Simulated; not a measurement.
# Cl_O in SiO₂ by HSE06 and PBE0

Cl on an O site (Cl_O) in SiO₂ (P3₂21), in a supercell of 72 atoms, run with HSE06 and with PBE0, both on HSE06 geometries. Chemical potentials are those of the pure elements in each functional. For O that is the O-rich limit. Other conditions shift all charge states alike, by an amount that depends on the compounds of Cl too. Each panel has its own valence edge at zero. The table lists the levels that lie inside the gap in both.

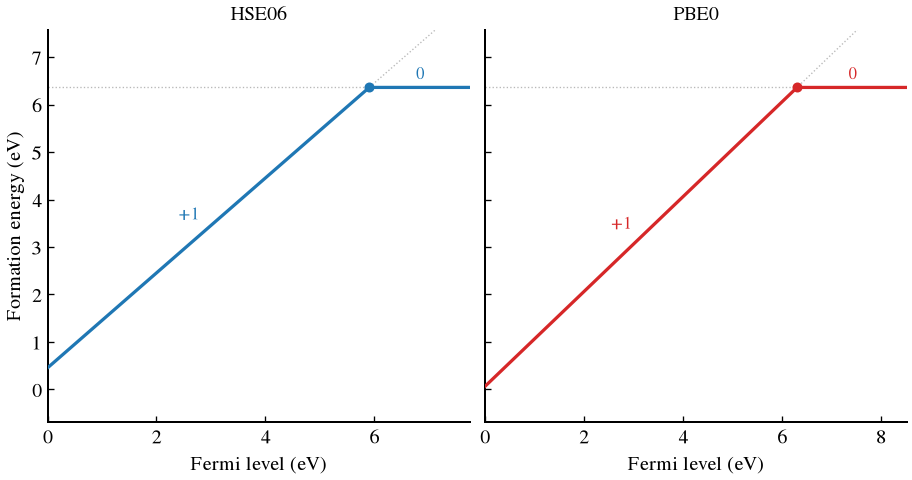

| level above the valence edge (eV) | HSE06 | PBE0 |
| --- | --- | --- |
| ε(+1/0) | 5.91 | 6.30 |
| gap | 7.75 | 8.52 |

The gap opens from 7.75 eV in HSE06 to 8.52 eV in PBE0. Through the gap the lowest state goes +1 → 0 in both. ε(+1/0) moves up by 0.39 eV, counted from each one's valence edge. Charge states from +1 to 0 were run. Dotted lines continue the other charge states.

Values given without a source come from calculations.

Measured cost of this study's runs, whether or not they are used above, all on 8 threads of Arm Neoverse V1, shared host:

| run | level | formula | atoms | charge | k-mesh | cutoff | wall time |
| --- | --- | --- | --- | --- | --- | --- | --- |
| relaxation of atoms, from a saved state | HSE06, spin-polarised | Si24ClO47 | 72 | 0 | 1×1×1 | 420 eV | 18 min |
| relaxation of atoms, from a saved state | HSE06 | Si24ClO47 | 72 | +1 | 1×1×1 | 420 eV | 5 min |
| relaxation of atoms | HSE06 | SiO2 | 18 | 0 | 2×2×1 | 420 eV | 19 s |
| SCF and fields at the nuclei, from a saved state | HSE06, spin-polarised | Si24ClO47 | 72 | 0 | 1×1×1 | 420 eV | 92 s |
| SCF, from a saved state | HSE06 | Si24ClO47 | 72 | +1 | 1×1×1 | 420 eV | 40 s |
| SCF and bands | HSE06 | SiO2 | 18 | 0 | 2×2×1 | 420 eV | 11 min |
| place-levels (post-processing) | HSE06 | Si24ClO47 | 72 | 0 | – | – | 0.18 s |
| SCF, from a saved state | PBE0, spin-polarised | Si24ClO47 | 72 | 0 | 1×1×1 | 420 eV | 1.9 min |
| SCF, from a saved state | PBE0 | Si24ClO47 | 72 | +1 | 1×1×1 | 420 eV | 52 s |
| SCF and bands | PBE0 | SiO2 | 18 | 0 | 2×2×1 | 420 eV | 9.6 min |
| place-levels (post-processing) | PBE0 | Si24ClO47 | 72 | 0 | – | – | 0.17 s |

Each time is that of one step. Some steps read the files of earlier runs, which need not all be listed here.
